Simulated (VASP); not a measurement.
## ZnCu: vacancies and antisites compared

Wanted: a map of the native defects of ZnCu, all in one supercell and at one level. The start is a cell from a database of measured crystal structures.

Calculated with VASP 6.6.1; PBE; plane waves and PAW (Zn, Cu), in the first sound run; inputs show where later runs differ.

## Step 1: The host crystal

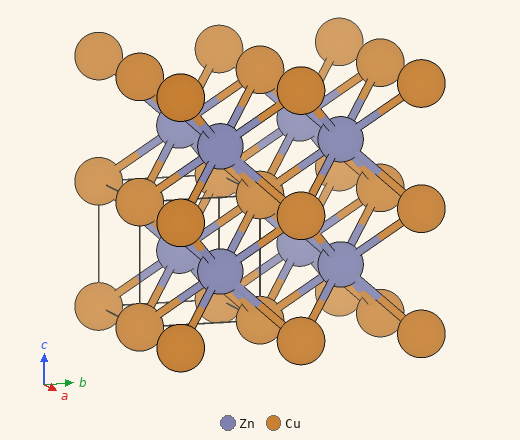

The starting structure, seen slightly off an axis (zinc blue, copper orange). 2×2×2 cells are drawn. Some periodic images of atoms are drawn too.

## Step 2: Relaxing the host crystal

The later steps need the crystal at this functional's own lattice; a raised cutoff keeps the stress reliable while the cell changes.

The input, INCAR:

```
SYSTEM = ZnCu
PREC = Accurate
ENCUT = 390
EDIFF = 1E-06
NELM = 120
ISMEAR = 1
SIGMA = 0.15
LREAL = .FALSE.
ALGO = Normal
GGA = PE
NBANDS = 17
LASPH = .TRUE.
LORBIT = 11
LWAVE = .FALSE.
LCHARG = .FALSE.
KPAR = 8
IBRION = 2
NSW = 40
ISIF = 3
EDIFFG = -0.02
POTIM = 0.4
```

The input, POSCAR:

```
ZnCu
1.0
    2.9450000000      0.0000000000      0.0000000000
    0.0000000000      2.9450000000      0.0000000000
    0.0000000000      0.0000000000      2.9450000000
Zn Cu
1 1
Direct
    0.5000000000      0.5000000000      0.5000000000
    0.0000000000      0.0000000000      0.0000000000
```

The input, KPOINTS:

```
Automatic mesh
0
Gamma
11 11 11
0 0 0
```

The projector-augmented-wave data sets are Zn and Cu (PBE family, release 64).

Launch:

```sh
mpirun -np 8 vasp_std
```

The program printed:

```text
[banner, memory and clock lines left out]
running    8 mpi-ranks, on    1 nodes
 distrk:  each k-point on    1 cores,    8 groups
 distr:  one band on    1 cores,    1 groups

 POSCAR found type information on POSCAR ZnCu
 POSCAR found :  2 types and       2 ions
|                                                                             |
|           W    W    AA    RRRRR   N    N  II  N    N   GGGG   !!!           |
|           W    W   A  A   R    R  NN   N  II  NN   N  G    G  !!!           |
|           W    W  A    A  R    R  N N  N  II  N N  N  G       !!!           |
|           W WW W  AAAAAA  RRRRR   N  N N  II  N  N N  G  GGG   !            |
|           WW  WW  A    A  R   R   N   NN  II  N   NN  G    G                |
|           W    W  A    A  R    R  N    N  II  N    N   GGGG   !!!           |
|                                                                             |
|     For optimal performance we recommend to set                             |
|       NCORE = 2 up to number-of-cores-per-socket                            |
|     NCORE specifies how many cores store one orbital (NPAR=cpu/NCORE).      |
|     This setting can greatly improve the performance of VASP for DFT.       |
|     The default, NCORE=1 might be grossly inefficient on modern             |
|     multi-core architectures or massively parallel machines. Do your        |
|     Unfortunately you need to use the default for GW and RPA                |
|     calculations (for HF NCORE is supported but not extensively tested      |
|     yet).                                                                   |
|                                                                             |

 LDA part: xc-table for (Slater+PW92), standard interpolation
 POSCAR, INCAR and KPOINTS ok, starting setup
 FFT: planning ... GRIDC
 FFT: planning ... GRID_SOFT
 FFT: planning ... GRID
 WAVECAR not read
 entering main loop
       N       E                     dE             d eps       ncg     rms          rms(c)
DAV:   1     0.993693130478E+02    0.99369E+02   -0.96227E+03  2040   0.184E+03
DAV:   2    -0.305746632345E+01   -0.10243E+03   -0.98762E+02  1905   0.276E+02
DAV:   3    -0.607261000214E+01   -0.30151E+01   -0.30030E+01  2214   0.631E+01
DAV:   4    -0.609356091841E+01   -0.20951E-01   -0.20947E-01  2228   0.470E+00
DAV:   5    -0.609387225572E+01   -0.31134E-03   -0.31133E-03  2323   0.590E-01    0.949E+00
DAV:   6    -0.593976010405E+01    0.15411E+00   -0.15151E+01  2004   0.948E+01    0.602E+00
DAV:   7    -0.502287268494E+01    0.91689E+00   -0.33086E+00  2006   0.902E+01    0.223E+00
DAV:   8    -0.502196012609E+01    0.91256E-03   -0.13560E-01  2570   0.479E+00    0.121E+00
DAV:   9    -0.501326457174E+01    0.86956E-02   -0.12539E-02  2154   0.259E+00    0.573E-02
DAV:  10    -0.501326661116E+01   -0.20394E-05   -0.70614E-04  2931   0.524E-01    0.502E-02
DAV:  11    -0.501325589971E+01    0.10711E-04   -0.87241E-05  2280   0.276E-01    0.836E-03
DAV:  12    -0.501325498634E+01    0.91337E-06   -0.58195E-06  2218   0.506E-02
   1 F= -.50132550E+01 E0= -.50131037E+01  d E =-.501325E+01
 curvature:   0.00 expect dE= 0.000E+00 dE for cont linesearch  0.000E+00
 trial: gam= 0.00000 g(F)=  0.000E+00 g(S)=  0.592E-02 ort = 0.000E+00 (trialstep = 0.100E+01)
 search vector abs. value=  0.592E-02
 bond charge predicted
       N       E                     dE             d eps       ncg     rms          rms(c)
DAV:   1    -0.515708731125E+01   -0.14383E+00   -0.17201E+00  1946   0.300E+01    0.290E+00
DAV:   2    -0.506680499056E+01    0.90282E-01   -0.94821E-01  1968   0.236E+01    0.138E+00
DAV:   3    -0.502470348991E+01    0.42102E-01   -0.25889E-01  1950   0.139E+01    0.809E-01
DAV:   4    -0.501763546399E+01    0.70680E-02   -0.13700E-02  2577   0.324E+00    0.310E-01
DAV:   5    -0.501578580002E+01    0.18497E-02   -0.14235E-03  3002   0.615E-01    0.246E-02
DAV:   6    -0.501578271132E+01    0.30887E-05   -0.89534E-05  2732   0.186E-01    0.870E-03
DAV:   7    -0.501578731907E+01   -0.46077E-05   -0.19374E-06  1919   0.308E-02    0.109E-03
DAV:   8    -0.501578764564E+01   -0.32657E-06   -0.95438E-07  1127   0.154E-02
   2 F= -.50157876E+01 E0= -.50155800E+01  d E =-.253266E-02
 trial-energy change:   -0.002533  1 .order   -0.002698   -0.005916    0.000519
 step:   0.9061(harm=  0.9193)  dis= 0.00000  next Energy=    -5.015812 (dE=-0.256E-02)
 reached required accuracy - stopping structural energy minimisation
```

Run time: 12 s. Hardware: 8 MPI ranks of AMD EPYC 7R43, shared host; peak memory 0.85 GiB.

Lines that name or quote the potential files are left out of all logs, and their timing lines are given in words.

OUTCAR, selected parts (step 2):

```text
ion  position               nearest neighbor table
   1  0.500  0.500  0.500-   2 2.55   2 2.55   2 2.55   2 2.55   2 2.55   2 2.55   2 2.55   2 2.55

  LATTYP: Found a simple cubic cell.
 ALAT       =     2.9450000000

 Subroutine GETGRP returns: Found 48 space group operations
 (whereof 48 operations were pure point group operations)

The static configuration has the point symmetry O_h .

 Found     56 irreducible k-points:

   k-points           NKPTS =     56   k-points in BZ     NKDIM =     56   number of bands    NBANDS=     17

   dimension x,y,z NGX =    20 NGY =   20 NGZ =   20
   dimension x,y,z NGXF=    40 NGYF=   40 NGZF=   40

   ENCUT  =  390.0 eV  28.66 Ry    5.35 a.u.   4.74  4.74  4.74*2*pi/ulx,y,z

   NELECT =      23.0000    total number of electrons

 k-points in reciprocal lattice and weights: Automatic mesh
   0.00000000  0.00000000  0.00000000       0.001
   0.09090909  0.00000000  0.00000000       0.005
   0.18181818  0.00000000  0.00000000       0.005
   0.27272727  0.00000000  0.00000000       0.005
   0.36363636  0.00000000  0.00000000       0.005
   0.45454545  0.00000000  0.00000000       0.005
   0.09090909  0.09090909  0.00000000       0.009
   0.18181818  0.09090909  0.00000000       0.018
   0.27272727  0.09090909  0.00000000       0.018
[...]
0.45454545  0.45454545  0.36363636       0.018
   0.45454545  0.45454545  0.45454545       0.006

 average (electrostatic) potential at core
       1 -34.3688       2 -66.3155

 E-fermi :   5.2671

 k-point     1 :       0.0000    0.0000    0.0000
  band No.  band energies     occupation
    ...
      7       1.8396      2.00000
      8       1.8396      2.00000
      9       2.6618      2.00000
     10       2.6618      2.00000
     11       2.6618      2.00000
     12      11.5289      0.00000
     13      11.5289      0.00000
     14      11.5289      0.00000
     15      16.5087      0.00000
     16      16.5087      0.00000
    ...

 k-point     2 :       0.0909    0.0000    0.0000
  band No.  band energies     occupation
    ...
      7       1.8319      2.00000
      8       1.8529      2.00000
      9       2.6142      2.00000
     10       2.6142      2.00000
     11       2.6566      2.00000
     12      10.2129      0.00000
     13      11.7517      0.00000
     14      11.7517      0.00000
     15      16.5886      0.00000
     16      17.0063      0.00000
    ...

 k-point     3 :       0.1818    0.0000    0.0000
  band No.  band energies     occupation
    ...
      7       1.8107      2.00000
      8       1.8742      2.00000
      9       2.4920      2.00000
     10       2.4920      2.00000
     11       2.6424      2.00000
     12       7.9508     -0.00000
     13      12.3971      0.00000
     14      12.3971      0.00000
     15      16.8315      0.00000
     16      17.2847      0.00000
    ...

  Total       -0.0280683     -0.0280683     -0.0280683      0.0000000      0.0000000     -0.0000000
  in kB       -1.7284576     -1.7284576     -1.7284576      0.0000000      0.0000000     -0.0000000
  external PRESSURE =      -1.7284576 kB  Pullay stress =       0.0000000 kB

  energy-cutoff  :      390.00
  volume of cell :       26.02
      direct lattice vectors                 reciprocal lattice vectors
     2.963167709 -0.000000000 -0.000000000     0.337476680  0.000000000  0.000000000
    -0.000000000  2.963167709 -0.000000000     0.000000000  0.337476680 -0.000000000
    -0.000000000  0.000000000  2.963167709     0.000000000  0.000000000  0.337476680

 POSITION                                       TOTAL-FORCE (eV/Angst)
 -----------------------------------------------------------------------------------
      1.48158      1.48158      1.48158        -0.000000     -0.000000      0.000000
      0.00000      0.00000      0.00000         0.000000      0.000000      0.000000
 -----------------------------------------------------------------------------------
    total drift:                               -0.000000      0.000000      0.000000

  FREE ENERGIE OF THE ION-ELECTRON SYSTEM (eV)
  ---------------------------------------------------
  free  energy   TOTEN  =        -5.0157876456 eV

  energy  without entropy=       -5.0151647657  energy(sigma->0) =       -5.01558002

 reached required accuracy - stopping structural energy minimisation

 total charge
# of ion       s       p       d       tot
------------------------------------------
    1        0.577   0.510   9.732  10.819
    2        0.421   0.371   9.176   9.968
--------------------------------------------------
tot          0.998   0.880  18.908  20.786

[... 3 further parts left out ...]
```

CONTCAR:

```
ZnCu
   1.00000000000000
     2.9631677090921738   -0.0000000000000000   -0.0000000000000000
    -0.0000000000000000    2.9631677090921738   -0.0000000000000000
    -0.0000000000000000    0.0000000000000000    2.9631677090921738
  Zn              Cu
     1     1
Direct
     0.5000000000000000    0.5000000000000000    0.5000000000000000
     0.0000000000000000    0.0000000000000000    0.0000000000000000
```

This run has no spin polarisation. Its electron count is odd, so without a moment it is a metal by construction. The run keeps the 48 symmetry operations of its start, so it cannot find a distortion of lower symmetry.

Step by step:

```
step  energy less that of the first step (eV)  largest force (eV/Å)  pressure (GPa)  volume (Å³)
   1                                   0.0000                0.0000            2.01        25.54
   2                                  -0.0025                0.0000           -0.17        26.02
```

```
conventional cell, symmetrised  before  after  change
                         a (Å)   2.945  2.963  +0.6 %
                         b (Å)   2.945  2.963  +0.6 %
                         c (Å)   2.945  2.963  +0.6 %
              volume (Å³/atom)   12.77  13.01  +1.9 %
```

Final coordinates:

```
Zn Cu
1.0
     2.96317    0.00000    0.00000
     0.00000    2.96317    0.00000
     0.00000    0.00000    2.96317
Zn Cu
1 1
Direct
  0.50000 0.50000 0.50000
  0.00000 0.00000 0.00000
```

Numbers from this step:

```yaml
electronic_cycles: 20
electrons: 23
free_energy_toten: -5.016 eV
energy_at_zero_smearing: -5.016 eV
fermi_energy: 5.267 eV
metallic: yes
```

The run ended after 2 ionic steps, 0.003 eV below its first step, once forces and stress met EDIFFG = -0.02.

[end of part 1 of 6]

[Lines on the potential files, build, host, timing and source positions are cut from VASP's logs without a mark.]

[Logs are printed without paths, hosts, clocks, repeated set-up lines and the standing remarks that a program may print on its own settings, such as how far it seeks lower states.]

[Hosts, paths, dates, database ids (printed as entryN), source tags and the programs' standing remarks are cut or masked in the printed files.]

[Runs that stopped without an error message from VASP are left out.]

[In band tables of VASP the shares of atoms and orbitals are scaled to a sum of 1 inside the atoms' spheres.]
